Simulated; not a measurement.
## Preparing ThTi2O6 (C2/m) as a host crystal

Aim: the runs on the perfect crystal ThTi2O6 (C2/m) that a defect calculation needs first.

Program: an electronic-structure code. Level of theory: plane-wave PAW DFT, r2SCAN; single point of the host's primitive cell on a dense mesh, in the first sound run; inputs show where later runs differ. Results are calculated unless marked as measured.

## 1. Starting point

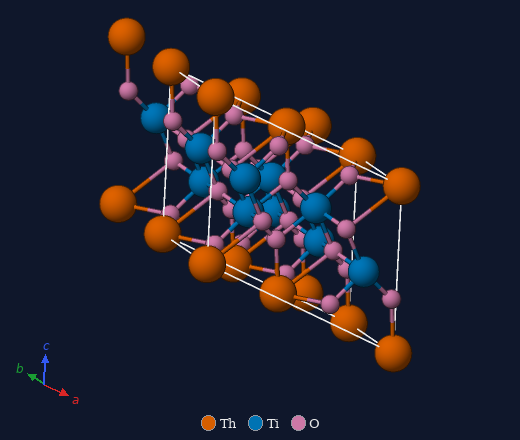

The cell as given, slightly off an axis (thorium orange, titanium blue, oxygen pink). 1×2×1 cells are drawn. This picture shows the conventional cell, with its axes. Some periodic images of atoms are drawn too.

## 2. Primitive cell on a dense mesh

A dense mesh gives the host's converged energy, against which the supercell's sampling is tested.

dense/input.yaml reads:

```yaml
crystal:
  lattice:
    - [4.9257697434, -1.9112584739, 0.0032655739]
    - [4.9257697434, 1.9112584739, 0.0032655739]
    - [-3.4296274604, 0.0, 6.1590531717]
  atoms:
    - { symbol: Th, position: [0.0, 0.0, 0.0] }
    - { symbol: Ti, position: [0.1764247443, 0.1764247443, 0.6061182576] }
    - { symbol: Ti, position: [0.8235752557, 0.8235752557, 0.3938817424] }
    - { symbol: O, position: [0.7208336892, 0.7208336892, 0.594386826] }
    - { symbol: O, position: [0.2791663108, 0.2791663108, 0.405613174] }
    - { symbol: O, position: [0.3439387154, 0.3439387154, 0.8898861016] }
    - { symbol: O, position: [0.9763226269, 0.9763226269, 0.3120689196] }
    - { symbol: O, position: [0.0236773731, 0.0236773731, 0.6879310804] }
    - { symbol: O, position: [0.6560612846, 0.6560612846, 0.1101138984] }
basis:
  ecutwfc: 500
  xc_grid: 2
hamiltonian:
  xc: r2scan
kpoints:
  mp_grid: { grid: [8, 8, 5] }
scf:
  occupations: { method: fermi_dirac, width: 0.01 }
  max_iter: 80
```

Command:

```
$ dft run input.yaml --threads 4 --pin off --max-ram 7536MiB --backend cpu --events-out ev --progress --plain --runs-dir out
```

Numbers of over 12 decimals in the logs are rounded to 6 here.

The program printed:

```text
Engine: dft, aarch64-unknown-linux-gnu
Pseudopotentials: kind: paw
Pseudopotential: Th, paw, valence charge 12, recommended cutoff 500 eV (meta_gga), Th.paw
Pseudopotential: Ti, paw, valence charge 12, recommended cutoff 500 eV (meta_gga), Ti.paw
Pseudopotential: O, paw, valence charge 6, recommended cutoff 500 eV (meta_gga), O.paw
Functional definition: r2SCAN
  parameter k0 = 0.174
  parameter k1 = 0.065
  parameter a1 = 4.9479
  exchange = r2scan_x(k0 = k0, k1 = k1, a1 = a1)
  correlation = r2scan_c
Crystal: 9 atoms, lattice volume = 116.011 Å³
Basis set: ecut = 500 eV, 2929 PW (Γ), exchange–correlation on 80×80×108 points (8 copies of the dense FFT grid, shifted against one another)
Bands: 45, of which v1, the nominal top of the filled ones, is band 36 counted from 1 (35 counted from 0)
Symmetry: 4 space group operations
Space group: C2/m (ITA 12), of the structure as read, at distance tolerance 4.9e-5 Å
k-points: 93 of 320
Non-local potential: Th, projectors of the file, l = 0: 3, l = 1: 2, l = 2: 2, l = 3: 3
Non-local potential: Ti, projectors of the file, l = 0: 3, l = 1: 2, l = 2: 3, l = 3: 1
Non-local potential: O, projectors of the file, l = 0: 2, l = 1: 2, l = 2: 1
PAW form: soft (Blöchl's): semilocal exchange-correlation on the pseudo side does not see the compensation charge
PAW frozen core: Th, regenerated for the run's functional (the file was generated under x = pbe(κ = 0.804, μ = 0.219515), c = pbe(β = 0.066725))
PAW frozen core: Ti, regenerated for the run's functional (the file was generated under x = pbe(κ = 0.804, μ = 0.219515), c = pbe(β = 0.066725))
PAW frozen core: O, regenerated for the run's functional (the file was generated under x = pbe(κ = 0.804, μ = 0.219515), c = pbe(β = 0.066725))
PAW one-centre angular grid: Th, 974 points (default); XC on 160 Gauss nodes
PAW one-centre angular grid: Ti, 590 points (default); XC on 160 Gauss nodes
PAW one-centre angular grid: O, 302 points (default); XC on 160 Gauss nodes
Initial density: superposition of atomic densities (neutral atoms: chi_scale 0, normalization atom), corrected by the library's trained network
Initial wavefunctions: pseudopotential atomic-orbital guess
Functional: x = r2scan, c = r2scan; τ floored in thin density (d = 2e-4 eV/Å³)
SCF iter   1: F=—  HF=-21681.646084 eV  |F-HF|=—  |Δ(HF+E_count)|=         —  Δρ=2.10e-2  dr2=6.30e-1  dr2_τ=5.46e-1  ethr=1.77e-3  ⟨swp⟩=6.7  Hψ=17231  notcnv=0  defer=2
preconditioner: auto → Resta (q_TF=auto, 2.520 Å⁻¹)  ε∞=5.3  [insulator: Δε(μ)=3.896 eV  Ē_g=12.163 eV  σ=0.010 eV  W_gap=1.00  n_scr=28 (ndim 8)  ℏωp=25.3 eV  f_vac=0.082  D(μ)=0.00/eV (n_scr^D=0)  ε∞_Penn≈5.3]
SCF iter   2: F=—  HF=-21681.774704 eV  |F-HF|=—  |Δ(HF+E_count)|=   1.29e-1  Δρ=1.01e-2  dr2=7.23e-2  dr2_τ=3.18e-2  ethr=8.75e-4  ⟨swp⟩=3.9  Hψ=9079  notcnv=0  defer=279
SCF iter   3: F=—  HF=-21681.765669 eV  |F-HF|=—  |Δ(HF+E_count)|=   9.04e-3  Δρ=3.79e-3  dr2=1.24e-2  dr2_τ=9.32e-4  ethr=1.00e-4  ⟨swp⟩=2.5  Hψ=6220  notcnv=0
automatic band count: iteration 3 solves 42 bands in place of 45: the levels show a gap, and the empty bands left out lie too high to hold charge; the band table lists the bands solved (type scf.n_extra_bands for more)
SCF iter   4: F=—  HF=-21681.764590 eV  |F-HF|=—  |Δ(HF+E_count)|=   1.08e-3  Δρ=9.08e-4  dr2=6.72e-4  dr2_τ=1.20e-4  ethr=1.72e-5  ⟨swp⟩=3.0  Hψ=7990  notcnv=0
SCF iter   5: F=—  HF=-21681.764594 eV  |F-HF|=—  |Δ(HF+E_count)|=   3.13e-6  Δρ=2.82e-4  dr2=9.90e-5  dr2_τ=1.26e-5  ethr=9.33e-7  ⟨swp⟩=2.0  Hψ=6712  notcnv=0
SCF iter   6: F=—  HF=-21681.764479 eV  |F-HF|=—  |Δ(HF+E_count)|=   1.15e-4  Δρ=1.42e-4  dr2=2.91e-5  dr2_τ=2.74e-6  ethr=1.38e-7  ⟨swp⟩=2.0  Hψ=6303  notcnv=0
SCF iter   7: F=—  HF=-21681.764477 eV  |F-HF|=—  |Δ(HF+E_count)|=   2.00e-6  Δρ=3.62e-5  dr2=2.96e-6  dr2_τ=1.17e-7  ethr=4.04e-8  ⟨swp⟩=2.0  Hψ=5920  notcnv=0
SCF iter   8: F=—  HF=-21681.764477 eV  |F-HF|=—  |Δ(HF+E_count)|=   4.85e-7  Δρ=1.56e-5  dr2=3.33e-7  dr2_τ=1.26e-8  ethr=4.11e-9  ⟨swp⟩=2.0  Hψ=5815  notcnv=0
SCF iter   9: F=-21681.764478 eV  HF=-21681.764478 eV  |F-HF|=4.70e-9  |Δ(HF+E_count)|=   7.13e-8  Δρ=3.53e-6  dr2=1.62e-8  dr2_τ=1.10e-9  ethr=1.61e-10  ⟨swp⟩=2.4  Hψ=7669  notcnv=0
SCF 1 converged in 9 iterations: F = -21681.764478 eV  dr2 = 1.62e-8
  greatest PAW one-centre occupation: 1.000 electrons in one spin orbital (limit 2), on the Ti atom at site 2 (counted from 0), in its partial waves of l = 0
SCF converged after 9 iterations
Free energy (F): -21681.764478 eV
Harris-Foulkes:  -21681.764478 eV  (|F-HF|=4.70e-9)
Internal energy: -21681.764478 eV  (E = F + TS)
E sigma→0 (E₀):  -21681.764478 eV
Fermi energy:    9.821708 eV
--- Per-component energies (eV) ---
  E_band       = -501.056463
  E_kinetic    = 1834.845427
  E_local      = -4972.089512  (includes V_loc(G=0)·N_el)
  E_nonlocal   = 443.161823
  E_hartree    = 1921.256630
  E_xc         = -1005.370815
  E_vxc        = -1104.215475  (∫ρ·V_xc dr)
  E_paw        = -15142.555125  (= ΣΔE_a)
  E_vpaw       = -614.923012  (= ΣTr[D̂ρ^β])
  E_aug_tail   = 0.006382  (compensation charges beyond the density's cutoff)
  E_vtau       = 69.643881  (kinetic-family band-sum trace: ∫τ·v_τ [+ j·A + Jᵃ·Aᵃ] dr)
  E_ewald      = -4760.468527
  E_core_change = -0.550761  (= ΣΔE_core)
  E_smearing   = -0.000000  (= −TS)
  E_closure    = 0.000000  (closes the sum)
  Σ components = -21681.764478   (vs F -21681.764478, Δ=0.00e0)
```

It took 12 s on 4 threads of Arm Neoverse V1, shared host; peak memory 0.86 GiB; 47 s of CPU time.

## 3. Self-consistent run

This step: plane-wave PAW DFT, r2SCAN; single point of the defect-free supercell, a test of its k-points.

System of this step: ThTi2O6 (C2/m). The structure is monoclinic, space group C2/m (No. 12). Conventional cell: a = 9.852 Å, b = 3.823 Å, c = 7.050 Å, α = 90.00°, β = 119.07°, γ = 90.00°. Nearest to Th lie 8 O at 2.32 to 2.85 Å. Ti has 6 O at 1.85 to 2.10 Å nearest. O has 3 Ti at 1.97 to 2.10 Å and 1 Th at 2.85 Å nearest. Nearest to O lie 1 Ti at 1.88 Å and 2 Th at 2.34 Å. O has 2 Ti at 1.85 to 2.05 Å and 1 Th at 2.32 Å nearest. Farther neighbours and most contacts between anions are not listed.

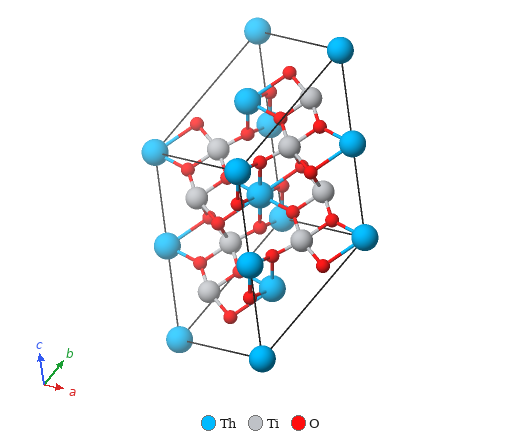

The cell of this step (thorium blue, titanium light grey, oxygen red). Bonds to atoms that aren't drawn are left out. Some periodic images of atoms are drawn too.

pristine.sampling/input.yaml reads:

```yaml
crystal:
  lattice:
    - [-3.4296274604, 3.8225169479, 6.1590531717]
    - [6.4219120264, 0.0, 6.1655843194]
    - [9.8515394868, 3.8225169479, 0.0065311477]
  atoms:
    - { symbol: Th, position: [0.0, 0.0, 0.0] }
    - { symbol: Th, position: [0.0, 0.0, 0.5] }
    - { symbol: Th, position: [0.5, 0.5, 0.0] }
    - { symbol: Th, position: [0.5, 0.5, 0.5] }
    - { symbol: Ti, position: [0.2148467566, 0.391271501, 0.2851532434] }
    - { symbol: Ti, position: [0.2148467566, 0.391271501, 0.7851532434] }
    - { symbol: Ti, position: [0.7148467566, 0.891271501, 0.2851532434] }
    - { symbol: Ti, position: [0.7148467566, 0.891271501, 0.7851532434] }
    - { symbol: Ti, position: [0.2851532434, 0.108728499, 0.2148467566] }
    - { symbol: Ti, position: [0.2851532434, 0.108728499, 0.7148467566] }
    - { symbol: Ti, position: [0.7851532434, 0.608728499, 0.2148467566] }
    - { symbol: Ti, position: [0.7851532434, 0.608728499, 0.7148467566] }
    - { symbol: O, position: [0.4367765684, 0.1576102576, 0.0632234316] }
    - { symbol: O, position: [0.4367765684, 0.1576102576, 0.5632234316] }
    - { symbol: O, position: [0.9367765684, 0.6576102576, 0.0632234316] }
    - { symbol: O, position: [0.9367765684, 0.6576102576, 0.5632234316] }
    - { symbol: O, position: [0.0632234316, 0.3423897424, 0.4367765684] }
    - { symbol: O, position: [0.0632234316, 0.3423897424, 0.9367765684] }
    - { symbol: O, position: [0.5632234316, 0.8423897424, 0.4367765684] }
    - { symbol: O, position: [0.5632234316, 0.8423897424, 0.9367765684] }
    - { symbol: O, position: [0.2729736931, 0.6169124085, 0.2270263069] }
    - { symbol: O, position: [0.2729736931, 0.6169124085, 0.7270263069] }
    - { symbol: O, position: [0.7729736931, 0.1169124085, 0.2270263069] }
    - { symbol: O, position: [0.7729736931, 0.1169124085, 0.7270263069] }
    - { symbol: O, position: [0.1678731463, 0.1441957733, 0.3321268537] }
    - { symbol: O, position: [0.1678731463, 0.1441957733, 0.8321268537] }
    - { symbol: O, position: [0.6678731463, 0.6441957733, 0.3321268537] }
    - { symbol: O, position: [0.6678731463, 0.6441957733, 0.8321268537] }
    - { symbol: O, position: [0.3321268537, 0.3558042267, 0.1678731463] }
    - { symbol: O, position: [0.3321268537, 0.3558042267, 0.6678731463] }
    - { symbol: O, position: [0.8321268537, 0.8558042267, 0.1678731463] }
    - { symbol: O, position: [0.8321268537, 0.8558042267, 0.6678731463] }
    - { symbol: O, position: [0.2270263069, 0.8830875915, 0.2729736931] }
    - { symbol: O, position: [0.2270263069, 0.8830875915, 0.7729736931] }
    - { symbol: O, position: [0.7270263069, 0.3830875915, 0.2729736931] }
    - { symbol: O, position: [0.7270263069, 0.3830875915, 0.7729736931] }
basis:
  ecutwfc: 500
  xc_grid: 2
hamiltonian:
  xc: r2scan
kpoints:
  mp_grid: { grid: [1, 1, 1] }
scf:
  occupations: { method: fermi_dirac, width: 0.01 }
  max_iter: 80
```

The program printed:

```text
[...]
Crystal: 36 atoms, lattice volume = 464.043 Å³
Basis set: ecut = 500 eV, 11805 PW (Γ), exchange–correlation on 120×144×160 points (8 copies of the dense FFT grid, shifted against one another)
Bands: 180, of which v1, the nominal top of the filled ones, is band 144 counted from 1 (143 counted from 0)
Symmetry: 16 space group operations
[...]
k-points: 1
[...]
SCF iter   1: F=—  HF=-86726.585604 eV  |F-HF|=—  |Δ(HF+E_count)|=         —  Δρ=2.04e-2  dr2=2.33e0  dr2_τ=2.17e0  ethr=1.77e-3  ⟨swp⟩=5.0  Hψ=688  notcnv=0  defer=7
[...]
SCF iter  10: F=-86727.108579 eV  HF=-86727.108579 eV  |F-HF|=7.04e-9  |Δ(HF+E_count)|=   9.39e-8  Δρ=1.82e-6  dr2=1.50e-8  dr2_τ=1.59e-9  ethr=1.61e-10  ⟨swp⟩=3.0  Hψ=332  notcnv=0
SCF 1 converged in 10 iterations: F = -86727.108579 eV  dr2 = 1.50e-8
[...]
SCF converged after 10 iterations
Free energy (F): -86727.108579 eV
[...]
Internal energy: -86727.108579 eV  (E = F + TS)
E sigma→0 (E₀):  -86727.108579 eV
Fermi energy:    9.885229 eV
[...]
```

Elapsed: 5 s, on 4 threads; peak memory 0.9 GiB; 18 s of CPU time.

This step gave:

- energy over dense mesh: -0.001407 eV/atom

[end of part 1 of 3]

[Logs are printed without paths, hosts, clocks, repeated set-up lines and the standing remarks that a program may print on its own settings, such as how far it seeks lower states.]

[Hosts, paths, dates, database ids (printed as entryN), source tags and the programs' standing remarks are cut or masked in the printed files.]

[Runs of the host that timed out are not shown.]

[For some hosts the program warned that the k-mesh of the response run may be too coarse for force constants and the static dielectric constant; such warnings are not always shown.]
